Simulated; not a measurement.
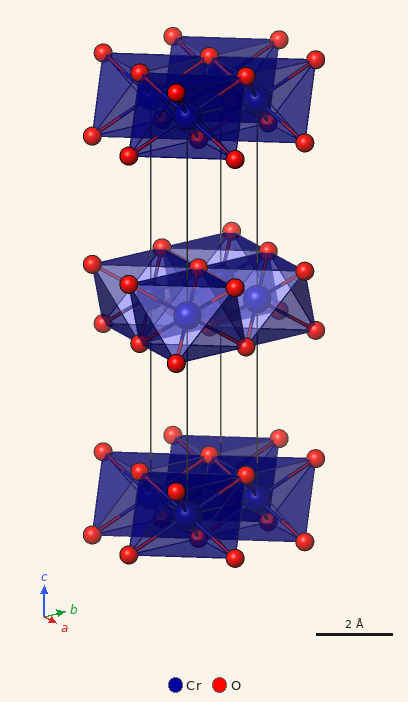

Figure 1. The structure (polyhedral view of the cell of the calculation, seen slightly off an axis; polyhedra are completed across the faces of the cell). An atom can appear more than once, as a periodic image.

## Single-point calculation of CrO₂ (part 1 of 2)

The run: single-point calculation of CrO₂ (Cmcm, 6 atoms in the cell). Method and program: DFT PBE+U, scalar-relativistic, plane waves, PAW, Ueff = 1 eV on Cr d, spin-polarised.

The structure derives from a Materials Project entry. It belongs to a series of runs on one base structure; here: antiferromagnetic in the cell, signs +-. Figures and captions count atoms from 1; the log counts them from 0 in places.

Input file
```yaml
crystal:
  lattice:
    - [1.43186, -2.613519, 0.0]
    - [1.43186, 2.613519, 0.0]
    - [0.0, 0.0, 10.788489]
  atoms:
    - { symbol: Cr, position: [0.0, 0.0, 0.5], spin: 3.0 }
    - { symbol: Cr, position: [0.0, 0.0, 0.0], spin: -3.0 }
    - { symbol: O, position: [0.664097, 0.335903, 0.589199] }
    - { symbol: O, position: [0.664097, 0.335903, 0.910801] }
    - { symbol: O, position: [0.335903, 0.664097, 0.410801] }
    - { symbol: O, position: [0.335903, 0.664097, 0.089199] }
basis:
  ecutwfc: 420
kpoints:
  mp_grid: { grid: [14, 14, 4] }
hamiltonian:
  xc: pbe
  hubbard: { sites: [{ species: Cr, l: d, u_eff: 1.0 }] }
scf:
  occupations: { method: gaussian, width: 0.05 }
output:
  forces: true
  stress: true
  eigenvalues: true
  populations: true
  write_density: true
  write_potential: true
  elf: true
  volumetric_format: npy
magnetization:
  spin_polarized: true
```

Run as:
```bash
dft run input.yaml --threads 1 --pin off --max-ram 2560MiB --backend cpu --events-out ev --progress --plain --runs-dir out
```

What the program printed
```
Cr: projections on atomic orbitals take those of the free atom [Ne] 3s2 3p6 3d5 4s1, of charge +0.00 (hamiltonian.pseudopotentials.projection_atoms); the dataset's partial waves leave at most 7.0e-7 of an orbital's norm unspanned inside its sphere
O: projections on atomic orbitals take those of the free atom [He] 2s2 2p4, of charge +0.00 (hamiltonian.pseudopotentials.projection_atoms); the dataset's partial waves leave at most 1.9e-8 of an orbital's norm unspanned inside its sphere
Engine: dft, x86_64-unknown-linux-gnu
Pseudopotentials: kind: paw
Pseudopotential: Cr, paw, valence charge 14, recommended cutoff 420 eV (normal), Cr.paw
Pseudopotential: O, paw, valence charge 6, recommended cutoff 420 eV (normal), O.paw
Functional definition: PBE
  parameter kappa = 0.804
  parameter beta = 0.06672455060314922
  exchange = pbe_x(kappa = kappa, mu = beta*pi^2/3)
  correlation = pbe_c(beta = beta)
Crystal: 6 atoms, lattice volume = 80.745 Å³
Basis set: ecut = 420 eV, 1553 PW (Γ), exchange–correlation on 40×40×150 points (8 copies of the dense FFT grid, shifted against one another)
Bands: 35, of which v1, the nominal top of the filled ones, is band 26 counted from 1 (25 counted from 0)
Symmetry: 4 space group operations
Space group: C2/m (ITA 12), of the structure as read, at distance tolerance 4.3e-5 Å
Magnetic group: BNS 63.463 (UNI 561), of the structure as read, at distance tolerance 4.3e-5 Å
k-points: 219 of 784
Non-local potential: Cr, projectors of the file, l = 0: 3, l = 1: 2, l = 2: 3, l = 3: 1
Non-local potential: O, projectors of the file, l = 0: 2, l = 1: 2, l = 2: 1
PAW form: soft (Blöchl's): semilocal exchange-correlation on the pseudo side does not see the compensation charge
PAW one-centre angular grid: Cr, 590 points (default); XC on 64 Gauss nodes
PAW one-centre angular grid: O, 110 points (default); XC on 64 Gauss nodes
Initial density: superposition of atomic densities (chi_scale 0.1, normalization cell, long waves kept (reshape's long-wave potential 0.23 eV rms))
Starting moments: Σ|m| = 6 μB on 2 of 6 sites
Starting magnetic order: altermagnet, d-wave, planar spin-momentum locking; spin-degenerate planes through Γ normal to [0 0 1], [1 -1 0] of the run's lattice
Initial wavefunctions: pseudopotential atomic-orbital guess
Functional: x = pbe(κ = 0.804, μ = 0.2195149727645171), c = pbe(β = 0.06672455060314922)
SCF iter   1: F=—  HF=-9022.918777 eV  |F-HF|=—  |Δ(HF+E_count)|=         —  Δρ=5.48e-2 (↑5.48e-2 ↓5.48e-2)  dr2=2.45e0  dr2_m=1.66e0  M=0.000 μB ∫|m|=5.224 μB  β_m=0.30  ethr=3.10e-3  ⟨swp⟩=6.2  Hψ=59120  notcnv=0  defer=53
preconditioner: auto → none  [metal: Δε(μ)=0.025 eV  Ē_g=10.321 eV  σ=0.050 eV  W_gap=0.26  n_scr=18 (ndim 8)  ℏωp=24.8 eV  f_vac=0.231  D(μ)=2.65/eV (n_scr^D=10)  sad-step TF]
SCF iter   2: F=—  HF=-9023.403429 eV  |F-HF|=—  |Δ(HF+E_count)|=   4.85e-1  Δρ=3.58e-2 (↑3.58e-2 ↓3.58e-2)  dr2=9.81e-1  dr2_m=7.51e-1  M=0.000 μB ∫|m|=5.329 μB  β_m=0.30  ethr=3.10e-3  ⟨swp⟩=2.0  Hψ=22212  notcnv=0  defer=442
SCF iter   3: F=—  HF=-9023.595314 eV  |F-HF|=—  |Δ(HF+E_count)|=   1.92e-1  Δρ=2.89e-2 (↑2.89e-2 ↓2.89e-2)  dr2=5.86e-1  dr2_m=4.70e-1  M=0.000 μB ∫|m|=5.181 μB  β_m=0.30  ethr=1.89e-3  ⟨swp⟩=2.0  Hψ=24173  notcnv=0  defer=442
SCF iter   4: F=—  HF=-9023.736638 eV  |F-HF|=—  |Δ(HF+E_count)|=   1.41e-1  Δρ=1.76e-2 (↑1.76e-2 ↓1.74e-2)  dr2=2.84e-2  dr2_m=2.11e-1  M=-0.004 μB ∫|m|=5.230 μB  β_m=0.30  ethr=1.13e-3  ⟨swp⟩=2.9  Hψ=30808  notcnv=0  defer=440
SCF iter   5: F=—  HF=-9023.820349 eV  |F-HF|=—  |Δ(HF+E_count)|=   8.37e-2  Δρ=1.60e-2 (↑1.06e-2 ↓1.60e-2)  dr2=1.44e-1  dr2_m=1.27e-1  M=0.131 μB ∫|m|=5.191 μB  β_m=0.30  ethr=5.46e-5  ⟨swp⟩=2.1  Hψ=27118  notcnv=0  defer=440
SCF iter   6: F=—  HF=-9023.863483 eV  |F-HF|=—  |Δ(HF+E_count)|=   4.31e-2  Δρ=1.08e-2 (↑1.08e-2 ↓8.96e-3)  dr2=2.56e-2  dr2_m=6.96e-2  M=-0.040 μB ∫|m|=5.160 μB  β_m=0.30  ethr=5.46e-5  ⟨swp⟩=1.5  Hψ=16424  notcnv=0  defer=440
SCF iter   7: F=—  HF=-9023.886824 eV  |F-HF|=—  |Δ(HF+E_count)|=   2.33e-2  Δρ=7.15e-3 (↑7.15e-3 ↓6.78e-3)  dr2=1.06e-3  dr2_m=3.56e-2  M=-0.009 μB ∫|m|=5.153 μB  β_m=0.30  ethr=4.92e-5  ⟨swp⟩=2.0  Hψ=19849  notcnv=0  defer=438
SCF iter   8: F=—  HF=-9023.901858 eV  |F-HF|=—  |Δ(HF+E_count)|=   1.50e-2  Δρ=5.52e-3 (↑4.93e-3 ↓5.52e-3)  dr2=1.76e-3  dr2_m=2.01e-2  M=0.014 μB ∫|m|=5.137 μB  β_m=0.30  ethr=2.03e-6  ⟨swp⟩=2.0  Hψ=31800  notcnv=0  defer=438
Mixer restart at iter 8: flushing history
spin-set hold released at iteration 8 (site moments contracting): the magnetisation degrees of freedom join the quasi-Newton model from the next iteration; the mixer history was flushed
SCF iter   9: F=—  HF=-9023.914662 eV  |F-HF|=—  |Δ(HF+E_count)|=   1.28e-2  Δρ=8.48e-3 (↑8.48e-3 ↓4.28e-3)  dr2=2.08e-1  dr2_m=2.21e-2  M=-0.164 μB ∫|m|=5.120 μB  β_m=0.35  ethr=2.03e-6  ⟨swp⟩=2.1  Hψ=24388  notcnv=0  defer=438  recentre
SCF iter  10: F=—  HF=-9023.923052 eV  |F-HF|=—  |Δ(HF+E_count)|=   8.39e-3  Δρ=1.06e-2 (↑6.44e-3 ↓1.06e-2)  dr2=4.93e-1  dr2_m=3.12e-2  M=0.255 μB ∫|m|=5.117 μB  β_m=0.08  ethr=2.03e-6  ⟨swp⟩=2.4  Hψ=30204  notcnv=0  defer=438
SCF iter  11: F=—  HF=-9023.915787 eV  |F-HF|=—  |Δ(HF+E_count)|=   7.27e-3  Δρ=2.88e-3 (↑2.88e-3 ↓2.74e-3)  dr2=4.09e-4  dr2_m=5.73e-3  M=-0.006 μB ∫|m|=5.102 μB  β_m=0.13  ethr=2.03e-6  ⟨swp⟩=2.0  Hψ=27901  notcnv=0  defer=438
SCF iter  12: F=—  HF=-9023.920574 eV  |F-HF|=—  |Δ(HF+E_count)|=   4.79e-3  Δρ=1.26e-3 (↑1.22e-3 ↓1.26e-3)  dr2=1.47e-4  dr2_m=1.02e-3  M=0.001 μB ∫|m|=5.072 μB  β_m=0.46  ethr=7.86e-7  ⟨swp⟩=2.0  Hψ=26198  notcnv=0  defer=438
SCF iter  13: F=—  HF=-9023.921901 eV  |F-HF|=—  |Δ(HF+E_count)|=   1.33e-3  Δρ=4.82e-4 (↑2.88e-4 ↓4.82e-4)  dr2=3.09e-4  dr2_m=4.99e-5  M=-0.004 μB ∫|m|=5.029 μB  β_m=0.46  ethr=2.84e-7  ⟨swp⟩=2.3  Hψ=26547  notcnv=0  defer=438
SCF iter  14: F=—  HF=-9023.922004 eV  |F-HF|=—  |Δ(HF+E_count)|=   1.04e-4  Δρ=5.21e-4 (↑5.21e-4 ↓2.99e-4)  dr2=5.27e-4  dr2_m=2.92e-5  M=0.006 μB ∫|m|=5.022 μB  β_m=0.35  ethr=2.84e-7  ⟨swp⟩=2.3  Hψ=27996  notcnv=0  defer=438
SCF iter  15: F=—  HF=-9023.921960 eV  |F-HF|=—  |Δ(HF+E_count)|=   4.44e-5  Δρ=1.89e-4 (↑1.74e-4 ↓1.89e-4)  dr2=3.38e-5  dr2_m=1.40e-5  M=0.000 μB ∫|m|=5.017 μB  β_m=0.41  ethr=2.84e-7  ⟨swp⟩=2.0  Hψ=21549  notcnv=0  defer=438
SCF iter  16: F=—  HF=-9023.921989 eV  |F-HF|=—  |Δ(HF+E_count)|=   2.89e-5  Δρ=1.15e-4 (↑1.11e-4 ↓1.15e-4)  dr2=1.63e-5  dr2_m=5.63e-6  M=0.000 μB ∫|m|=5.012 μB  β_m=0.48  ethr=6.50e-8  ⟨swp⟩=2.0  Hψ=25849  notcnv=0  defer=438
SCF iter  17: F=—  HF=-9023.921996 eV  |F-HF|=—  |Δ(HF+E_count)|=   7.29e-6  Δρ=5.48e-5 (↑4.56e-5 ↓5.48e-5)  dr2=5.52e-7  dr2_m=1.63e-6  M=-0.000 μB ∫|m|=5.011 μB  β_m=0.65  ethr=3.14e-8  ⟨swp⟩=1.4  Hψ=19152  notcnv=0  defer=438
SCF iter  18: F=—  HF=-9023.921999 eV  |F-HF|=—  |Δ(HF+E_count)|=   2.60e-6  Δρ=1.87e-5 (↑1.82e-5 ↓1.87e-5)  dr2=1.43e-7  dr2_m=1.95e-7  M=0.000 μB ∫|m|=5.011 μB  β_m=0.73  ethr=1.06e-9  ⟨swp⟩=2.0  Hψ=26323  notcnv=0  defer=438
SCF iter  19: F=—  HF=-9023.921999 eV  |F-HF|=—  |Δ(HF+E_count)|=   4.58e-7  Δρ=3.35e-5 (↑3.35e-5 ↓3.05e-5)  dr2=7.13e-6  dr2_m=3.34e-7  M=0.001 μB ∫|m|=5.011 μB  β_m=0.49  ethr=1.92e-10  ⟨swp⟩=16.7  Hψ=105845  notcnv=0  recentre
SCF iter  20: F=—  HF=-9023.921999 eV  |F-HF|=—  |Δ(HF+E_count)|=   8.81e-8  Δρ=2.82e-5 (↑2.29e-5 ↓2.82e-5)  dr2=4.58e-6  dr2_m=2.25e-7  M=-0.001 μB ∫|m|=5.011 μB  β_m=0.37  ethr=2.76e-10  ⟨swp⟩=2.5  Hψ=24318  notcnv=0
SCF iter  21: F=-9023.921999 eV  HF=-9023.921999 eV  |F-HF|=9.50e-10  |Δ(HF+E_count)|=   8.76e-8  Δρ=2.01e-6 (↑1.62e-6 ↓2.01e-6)  dr2=1.45e-9  dr2_m=1.79e-9  M=0.000 μB ∫|m|=5.011 μB  ethr=1.92e-10  ⟨swp⟩=6.3  Hψ=89089  notcnv=0
SCF 1 converged in 21 iterations: F = -9023.921999 eV  dr2 = 1.45e-9
  greatest PAW one-centre occupation: 1.000 electrons in one spin orbital (limit 2), on the Cr atom at site 0 (counted from 0), in its partial waves of l = 0
```

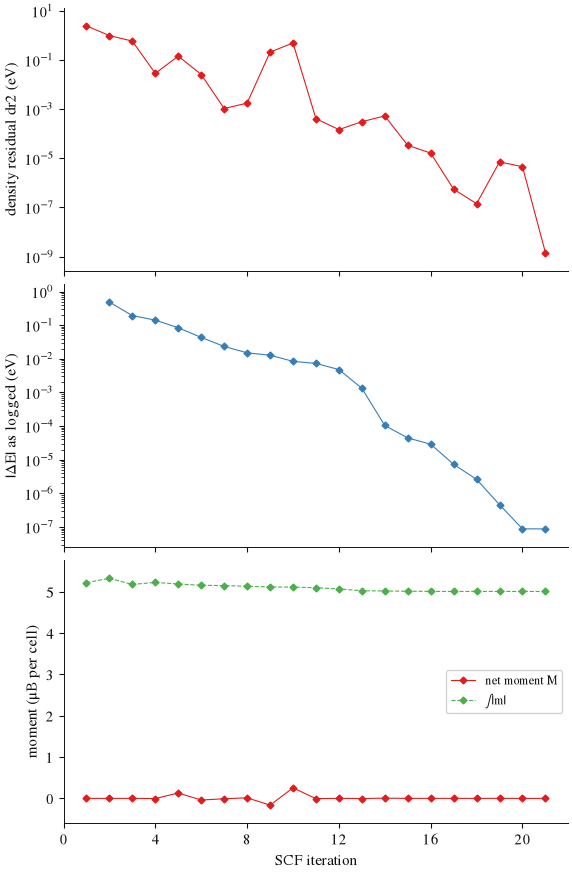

Figure 2. Convergence of the self-consistent field: density residual dr2, size of the energy change and magnetic moment against the SCF iteration. The residual falls unevenly and jumps up by a factor of two or more 5 times on the way down. The net moment starts and ends at 0.0 μB per cell.

```
SCF converged after 21 iterations
Magnetization: 0.0000 μB (26.0000 up, 26.0000 down)
Absolute magnetization: 5.0113 μB (∫|ρ↑−ρ↓|, with the PAW one-centre terms)
Spin contamination: 2.1522 ħ² per cell (⟨S²⟩ above its minimum at these occupations)
Per-site moments (μB) at R_I (Å): [(1.8435994514813399, 0.7947460535883076), (-1.8436005941850342, 0.7947460535883076), (-0.11269860530336859, 0.7947460535883079), (0.11270091406428637, 0.7947460535883076), (-0.11269860530336838, 0.7947460535883076), (0.11270091406428648, 0.7947460535883077)]
Free energy (F): -9023.921999 eV
Harris-Foulkes:  -9023.921999 eV  (|F-HF|=9.50e-10)
Internal energy: -9023.918592 eV  (E = F + TS)
E sigma→0 (E₀):  -9023.920296 eV
Entropy (-TS):   -0.003407 eV (-0.568 meV/atom)
Fermi energy:    5.157693 eV
--- Per-component energies (eV) ---
  E_band       = -769.931144
  E_kinetic    = 1370.394565
  E_local      = -7420.489568  (includes V_loc(G=0)·N_el)
  E_nonlocal   = 345.764181
  E_hartree    = 3136.013945
  E_xc         = -570.052285
  E_vxc        = -726.841390  (∫ρ·V_xc dr)
  E_hubbard    = 1.752876  (on-site DFT+U / exact-exchange correction)
  E_vhub       = -0.814501  (the Hubbard potential's part of the band-sum identity)
  E_paw        = -3016.000350  (= ΣΔE_a)
  E_vpaw       = -609.982787  (= ΣTr[D̂ρ^β])
  E_aug_tail   = 0.010508  (compensation charges beyond the density's cutoff)
  E_ewald      = -2871.312464
  E_smearing   = -0.003407  (= −TS)
  E_closure    = -0.000000  (closes the sum)
  Σ components = -9023.921999   (vs F -9023.921999, Δ=0.00e0)
```

Time and hardware: the PBE+U single point behind this (6 atoms in its input) needed 45 s of wall time on one thread of AMD EPYC 9R45 (Zen 5), with a peak memory of 1.4 GiB. The host was shared, and the program was a development build.
